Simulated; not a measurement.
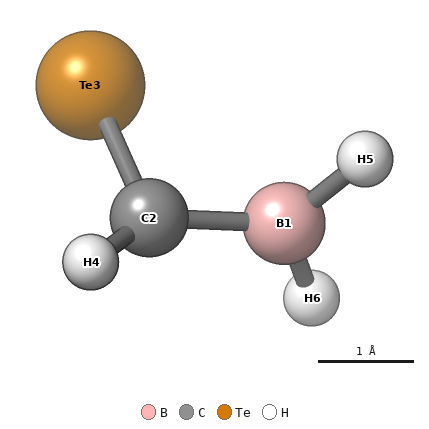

Figure 1. The input geometry (ball-and-stick view, seen at a tilt; atoms are numbered from 1 in the order of the input).

## Single-point calculation of CH3BTe

- system: CH3BTe
- method: RHF-CCSD(T), frozen core/def2-TZVPP

The geometry comes from this level: PBE0-D4/def2-TZVP.

### Input
```yaml
crystal:
  periodic: [false, false, false]
  atoms:
    - {symbol: B, position_ang: [0.121579, 0.745445, 0.179523]}
    - {symbol: C, position_ang: [-0.379587, -0.573412, -0.368252]}
    - {symbol: Te, position_ang: [0.936734, -1.698305, 0.567549]}
    - {symbol: H, position_ang: [-1.150875, -0.948814, -1.029958]}
    - {symbol: H, position_ang: [0.936393, 1.376096, -0.431793]}
    - {symbol: H, position_ang: [-0.359209, 1.199613, 1.178485]}
basis:
  gaussian: {orbitals: def2-TZVPP}
correlation: {method: ccsd_t}
```

Run on 2 threads of Arm Neoverse V2, 23 GiB of memory available, shared host.

Run as:
```bash
dft run in.yaml --threads 2 --pin off --events-out ev --progress --plain --max-ram 4352MiB
```

### What the program printed
```
Functional definition: HF
  name "HF"
  cite "Fock, Z. Phys. 61, 126 (1930) doi:10.1007/BF01340294"
  parent pbe
  exchange = exact_x
  correlation = 0
1087 factors; integrals over basis functions are off by at most 1.0e-3 eV
mean field evaluation 1: about -9011.5851 eV, gradient 2.3e1 eV
mean field evaluation 2: about -9011.7404 eV, gradient 2.3e1 eV
mean field evaluation 4: about -9013.6922 eV, gradient 4.4e0 eV
mean field evaluation 8: about -9013.7893 eV, gradient 6.6e-1 eV
mean field evaluation 16: about -9013.7952 eV, gradient 1.6e-6 eV
mean field evaluation 32: about -9013.5953 eV, gradient 3.4e0 eV
mean field evaluation 64: about -9005.1133 eV, gradient 3.0e1 eV
mean field evaluation 96: about -9008.2027 eV, gradient 2.2e-3 eV
mean field -9013.79516546 eV, -331.2508625608 hartree, gradient 1.7e-6 eV, S^2 0.000000; 2 other end points of the search recorded, 0 dependent functions left out; unrestricted orbitals would lower it
6 core orbitals not correlated: weight in the atoms' cores, before any rotation towards them, 1.000 or more for the frozen orbitals, at most 0.000 for the correlated occupied ones
reference -9013.79516546 eV, -331.2508625608 hartree; 13, 13 occupied and 135, 135 virtual orbitals, 1087 factors
second order -20.00611048 eV of doubles, -0.00000000 eV of singles
cycle   1  -19.01355590 eV  change    9.9e-1 eV  update   1.5e-1
cycle   2  -19.64831353 eV  change   -6.3e-1 eV  update   5.2e-2
cycle   3  -19.82929760 eV  change   -1.8e-1 eV  update   3.4e-2
cycle   4  -19.79169682 eV  change    3.8e-2 eV  update   1.3e-2
cycle   5  -19.78578766 eV  change    5.9e-3 eV  update   6.9e-3
cycle   6  -19.79155512 eV  change   -5.8e-3 eV  update   2.0e-3
cycle   7  -19.79057728 eV  change    9.8e-4 eV  update   9.1e-4
cycle   8  -19.79062605 eV  change   -4.9e-5 eV  update   3.8e-4
cycle   9  -19.79090090 eV  change   -2.7e-4 eV  update   1.6e-4
cycle  10  -19.79080749 eV  change    9.3e-5 eV  update   5.7e-5
cycle  11  -19.79085007 eV  change   -4.3e-5 eV  update   2.2e-5
cycle  12  -19.79086590 eV  change   -1.6e-5 eV  update   8.0e-6
```

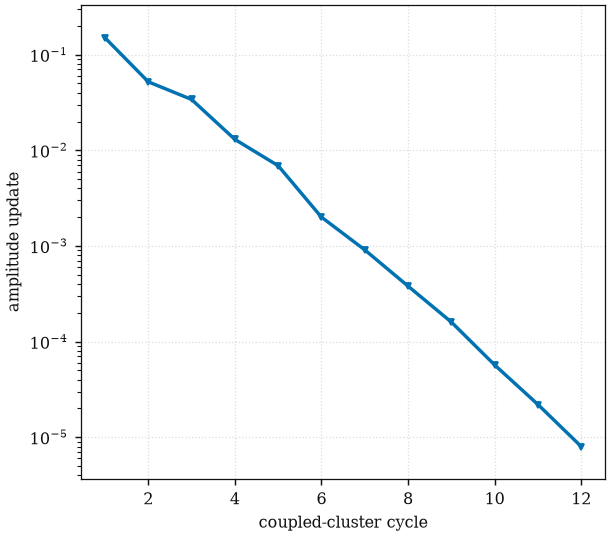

Figure 2. Convergence of the coupled-cluster equations: amplitude update against the coupled-cluster cycle. The residual falls at every step.

```
perturbative correction -0.79748977 eV, -0.0293072086 hartree
Total energy: -9034.38352113 eV, -332.0074706763 hartree
```

### Summary

| quantity | value |
| --- | --- |
| outcome | converged |
| total energy | −9034.3835 eV |
| mean-field energy | −9013.7952 eV |
| CCSD correlation | −19.7909 eV |
| (T) correction | −0.7975 eV |
| T1 diagnostic | 0.024 |
| SCF solution under orbital rotations | stable within restricted orbitals |
| wall time | 16 s (CPU time 30 s) |
| peak memory | 0.89 GiB |
